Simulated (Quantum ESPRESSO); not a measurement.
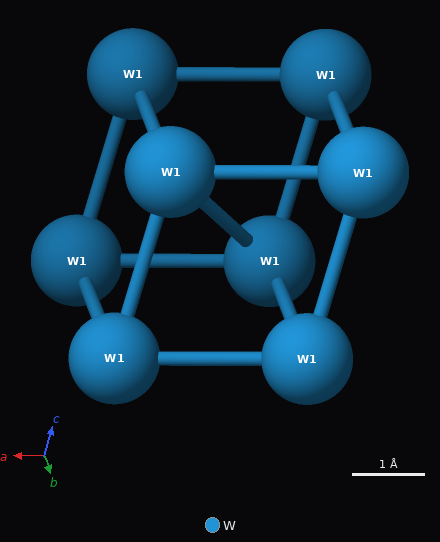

The structure (ball-and-stick view of the cell of the calculation, seen at an oblique angle; atoms are numbered from 1 in the order of the input).

# W: relaxation of cell and atoms (part 1 of 2)

The run: relaxation of cell and atoms of W (1 atom in the cell). Method and program: Kohn-Sham DFT of a periodic cell, RPBE, DFT+U, JTH 2.0 PBE, spin-polarised (Quantum ESPRESSO 7.5).

The structure derives from an entry of the Crystallography Open Database.

## Input
```
&CONTROL
  calculation = 'vc-relax'
  prefix = 'pwscf'
  outdir = './tmp'
  pseudo_dir = './pseudo'
  tprnfor = .true.
  tstress = .true.
  disk_io = 'low'
  nstep = 40
  forc_conv_thr = 0.0004
  etot_conv_thr = 1d-05
/
&SYSTEM
  ibrav = 0
  A = 2.72574147
  nat = 1
  ntyp = 1
  ecutwfc = 36
  ecutrho = 216
  nbnd = 16
  input_dft = 'rpbe'
  occupations = 'smearing'
  smearing = 'mv'
  degauss = 0.01469973
  nspin = 2
  starting_magnetization(1) = 0.0357
  starting_ns_eigenvalue(1,1,1) = 0
  starting_ns_eigenvalue(2,1,1) = 1
  starting_ns_eigenvalue(3,1,1) = 1
  starting_ns_eigenvalue(4,1,1) = 1
  starting_ns_eigenvalue(5,1,1) = 1
  starting_ns_eigenvalue(1,2,1) = 0
  starting_ns_eigenvalue(2,2,1) = 0
  starting_ns_eigenvalue(3,2,1) = 0
  starting_ns_eigenvalue(4,2,1) = 0
  starting_ns_eigenvalue(5,2,1) = 0
  nosym = .true.
/
&ELECTRONS
  conv_thr = 2d-10
  electron_maxstep = 120
  mixing_beta = 0.3
/
&IONS
  ion_dynamics = 'bfgs'
/
&CELL
  cell_dynamics = 'bfgs'
  press = 0
  press_conv_thr = 0.3
/
ATOMIC_SPECIES
W    183.8400 W.GGA_PBE-JTH.UPF
CELL_PARAMETERS alat
  -0.5546446780    0.5953169139    0.5813493383
   0.5653676319   -0.5882351711    0.5849901825
   0.5617876885    0.5953781816   -0.5742672287
ATOMIC_POSITIONS alat
W     -0.0004876142    0.0098345340   -0.0000656371
K_POINTS automatic
7 7 7 0 0 0
HUBBARD {ortho-atomic}
U W-5d 2.0
```

Machine: 1 thread of Arm Neoverse V2, 24 GiB of memory available, shared host.

Run as:
```bash
OMP_NUM_THREADS=1 pw.x -in pw.in > pw.out
```

## Output
```
This program is part of the open-source Quantum ESPRESSO suite
     for quantum simulation of materials; please cite
         "P. Giannozzi et al., J. Phys.:Condens. Matter 21 395502 (2009);
         "P. Giannozzi et al., J. Phys.:Condens. Matter 29 465901 (2017);
         "P. Giannozzi et al., J. Chem. Phys. 152 154105 (2020);
          URL
     in publications or presentations arising from this work. More details at

     file W.GGA_PBE-JTH.UPF: wavefunction(s)  5S 6S 5P 6P 5D 0D renormalized

     IMPORTANT: XC functional enforced from input :
     Exchange-correlation= RPBE
                           (   1   4  44   4   0   0   0)
     Any further DFT definition will be discarded
     Please, verify this is what you really want

     G-vector sticks info
     --------------------
     sticks:   dense  smooth     PW     G-vecs:    dense   smooth      PW
     Sum         435     283    117                 5721     3105     767

     Using Slab Decomposition

     bravais-lattice index     =            0
     lattice parameter (alat)  =       5.1509  a.u.
     unit-cell volume          =     106.9449 (a.u.)^3
     number of atoms/cell      =            1
     number of atomic types    =            1
     number of electrons       =        14.00
     number of Kohn-Sham states=           16
     kinetic-energy cutoff     =      36.0000  Ry
     charge density cutoff     =     216.0000  Ry
     scf convergence threshold =      2.0E-10
     mixing beta               =       0.3000
     number of iterations used =            8  plain     mixing
     energy convergence thresh.=      1.0E-05
     force convergence thresh. =      4.0E-04
     press convergence thresh. =      3.0E-01
     Exchange-correlation= RPBE
                           (   1   4  44   4   0   0   0)
     nstep                     =           40

     Hubbard projectors: ortho-atomic
     Hubbard parameters of DFT+U (Dudarev formulation) in eV:
     U(W-5d) =  2.0000

     Internal variables: lda_plus_u =T, lda_plus_u_kind = 0

     Internal variables: orbital_resolved =F, hub_pot_fix =F, apply_U = F

     celldm(1)=   5.150905  celldm(2)=   0.000000  celldm(3)=   0.000000
     celldm(4)=   0.000000  celldm(5)=   0.000000  celldm(6)=   0.000000

     crystal axes: (cart. coord. in units of alat)
               a(1) = (  -0.554645   0.595317   0.581349 )
               a(2) = (   0.565368  -0.588235   0.584990 )
               a(3) = (   0.561788   0.595378  -0.574267 )

     reciprocal axes: (cart. coord. in units 2 pi/alat)
               b(1) = ( -0.013400  0.834856  0.852437 )
               b(2) = (  0.879174 -0.010326  0.849363 )
               b(3) = (  0.882025  0.834633 -0.013177 )

     PseudoPot. # 1 for W  read from file:
     W.GGA_PBE-JTH.UPF
     Pseudo is Projector augmented-wave + core cor, Zval = 14.0
     Generated using ATOMPAW code
     Shape of augmentation charge: BESSEL
     Using radial grid of 1121 points,  6 beta functions with:
                l(1) =   0
                l(2) =   0
                l(3) =   1
                l(4) =   1
                l(5) =   2
                l(6) =   2
     Q(r) pseudized with 0 coefficients

     atomic species   valence    mass     pseudopotential
     W                14.00   183.84000     W ( 1.00)

     Starting magnetic structure
     atomic species   magnetization
     W               0.036

     No symmetry found

   Cartesian axes

     site n.     atom                  positions (alat units)
         1        W      tau(   1) = (  -0.0004876   0.0098345  -0.0000656  )

     number of k points=   172  Marzari-Vanderbilt smearing, width (Ry)=  0.0147

     Number of k-points >= 100: set verbosity='high' to print them.

     Dense  grid:     5721 G-vectors     FFT dimensions: (  25,  25,  25)

     Smooth grid:     3105 G-vectors     FFT dimensions: (  20,  20,  20)

     Check: negative core charge=   -0.000009
     Generating pointlists ...
     new r_m :   0.4125 (alat units)  2.1246 (a.u.) for type    1

     Initial potential from superposition of free atoms

     starting charge      13.9994, renormalised to      14.0000

     STARTING HUBBARD OCCUPATIONS:

     =================== HUBBARD OCCUPATIONS ===================
     ------------------------ ATOM    1 ------------------------
     Tr[ns(  1)] (up, down, total) =   4.00000  0.00000  4.00000
     Atomic magnetic moment for atom   1 =   4.00000
     SPIN  1
     eigenvalues:
       0.800  0.800  0.800  0.800  0.800
     eigenvectors (columns):
       1.000  0.000  0.000  0.000  0.000
       0.000  1.000  0.000  0.000  0.000
       0.000  0.000  1.000  0.000  0.000
       0.000  0.000  0.000  1.000  0.000
       0.000  0.000  0.000  0.000  1.000
     occupation matrix ns (before diag.):
       0.800  0.000  0.000  0.000  0.000
       0.000  0.800  0.000  0.000  0.000
       0.000  0.000  0.800  0.000  0.000
       0.000  0.000  0.000  0.800  0.000
       0.000  0.000  0.000  0.000  0.800
     SPIN  2
     eigenvalues:
       0.000  0.000  0.000  0.000  0.000
     eigenvectors (columns):
       1.000  0.000  0.000  0.000  0.000
       0.000  1.000  0.000  0.000  0.000
       0.000  0.000  1.000  0.000  0.000
       0.000  0.000  0.000  1.000  0.000
       0.000  0.000  0.000  0.000  1.000
     occupation matrix ns (before diag.):
       0.000  0.000  0.000  0.000  0.000
       0.000  0.000  0.000  0.000  0.000
       0.000  0.000  0.000  0.000  0.000
       0.000  0.000  0.000  0.000  0.000
       0.000  0.000  0.000  0.000  0.000

     Number of occupied Hubbard levels =    4.0000

     Atomic wfc used for Hubbard projectors are orthogonalized

     Starting wfcs are   18 randomized atomic wfcs

     Self-consistent Calculation

     iteration #  1     ecut=    36.00 Ry     beta= 0.30
     Davidson diagonalization with overlap
     ethr =  1.00E-02,  avg # of iterations =  4.8

     =================== HUBBARD OCCUPATIONS ===================
     ------------------------ ATOM    1 ------------------------
     Tr[ns(  1)] (up, down, total) =   2.35341  1.98522  4.33863
     Atomic magnetic moment for atom   1 =   0.36819
     SPIN  1
     eigenvalues:
       0.370  0.390  0.520  0.530  0.543
     eigenvectors (columns):
       0.792  0.609  0.032  0.009  0.021
      -0.010  0.036 -0.415 -0.855  0.309
       0.014  0.010  0.174 -0.408 -0.896
       0.610 -0.790 -0.049 -0.017 -0.002
      -0.002 -0.051  0.891 -0.320  0.318
     occupation matrix ns (before diag.):
       0.378 -0.002 -0.003 -0.010  0.004
      -0.002  0.530 -0.003  0.005  0.005
      -0.003 -0.003  0.540 -0.000 -0.005
      -0.010  0.005 -0.000  0.383 -0.005
       0.004  0.005 -0.005 -0.005  0.523
     SPIN  2
     eigenvalues:
       0.330  0.345  0.411  0.441  0.458
     eigenvectors (columns):
       0.747 -0.663  0.030  0.048 -0.006
       0.015  0.017  0.813 -0.537 -0.224
      -0.011 -0.003  0.303  0.062  0.951
       0.665  0.746 -0.035 -0.019  0.022
       0.017 -0.067 -0.495 -0.840  0.212
     occupation matrix ns (before diag.):
       0.337 -0.001  0.000 -0.008 -0.005
      -0.001  0.422 -0.011 -0.002  0.012
       0.000 -0.011  0.454  0.002  0.008
      -0.008 -0.002  0.002  0.338  0.003
      -0.005  0.012  0.008  0.003  0.434

     Number of occupied Hubbard levels =    4.3386

     WARNING!!! Modifying starting ns matrices according to input values

     =================== HUBBARD OCCUPATIONS ===================
     ------------------------ ATOM    1 ------------------------
     Tr[ns(  1)] (up, down, total) =   4.00000  0.00000  4.00000
     Atomic magnetic moment for atom   1 =   4.00000
     SPIN  1
     eigenvalues:
       0.000  1.000  1.000  1.000  1.000
     eigenvectors (columns):
       0.792 -0.178 -0.050 -0.487 -0.319
      -0.010 -0.377  0.840  0.240 -0.309
       0.014  0.880  0.374 -0.199 -0.212
       0.610  0.206  0.070  0.638  0.417
      -0.002 -0.094  0.384 -0.509  0.764
     occupation matrix ns (before diag.):
       0.373  0.008 -0.011 -0.483  0.002
       0.008  1.000  0.000  0.006 -0.000
      -0.011  0.000  1.000 -0.008  0.000
      -0.483  0.006 -0.008  0.627  0.001
       0.002 -0.000  0.000  0.001  1.000
     SPIN  2
     eigenvalues:
       0.000  0.000  0.000  0.000  0.000
     eigenvectors (columns):
       1.000  0.000  0.000  0.000  0.000
       0.000  1.000  0.000  0.000  0.000
       0.000  0.000  1.000  0.000  0.000
       0.000  0.000  0.000  1.000  0.000
       0.000  0.000  0.000  0.000  1.000
     occupation matrix ns (before diag.):
       0.000  0.000  0.000  0.000  0.000
       0.000  0.000  0.000  0.000  0.000
       0.000  0.000  0.000  0.000  0.000
       0.000  0.000  0.000  0.000  0.000
       0.000  0.000  0.000  0.000  0.000

     Number of occupied Hubbard levels =    4.0000

     Threshold (ethr) on eigenvalues was too large:
     Diagonalizing with lowered threshold

     Davidson diagonalization with overlap
     ethr =  3.74E-04,  avg # of iterations =  1.9

     total energy              =    -760.93427736 Ry
     estimated scf accuracy    <       0.19717198 Ry

     total magnetization       =     0.34 Bohr mag/cell
     absolute magnetization    =     0.34 Bohr mag/cell

     iteration #  2     ecut=    36.00 Ry     beta= 0.30
     Davidson diagonalization with overlap
     ethr =  1.41E-03,  avg # of iterations =  1.0

     total energy              =    -760.99631514 Ry
     estimated scf accuracy    <       0.08200367 Ry

     total magnetization       =     0.31 Bohr mag/cell
     absolute magnetization    =     0.32 Bohr mag/cell

     iteration #  3     ecut=    36.00 Ry     beta= 0.30
     Davidson diagonalization with overlap
     ethr =  5.86E-04,  avg # of iterations =  1.0

     total energy              =    -761.00808322 Ry
     estimated scf accuracy    <       0.00822616 Ry

     total magnetization       =     0.20 Bohr mag/cell
     absolute magnetization    =     0.21 Bohr mag/cell

     iteration #  4     ecut=    36.00 Ry     beta= 0.30
     Davidson diagonalization with overlap
     ethr =  5.88E-05,  avg # of iterations =  2.2

     total energy              =    -761.00934545 Ry
     estimated scf accuracy    <       0.00186458 Ry

     total magnetization       =     0.13 Bohr mag/cell
     absolute magnetization    =     0.14 Bohr mag/cell
```

The RPBE+U cell relaxation behind this needed 5.4 min of wall time on one thread of Arm Neoverse V2. The machine was shared with other jobs.
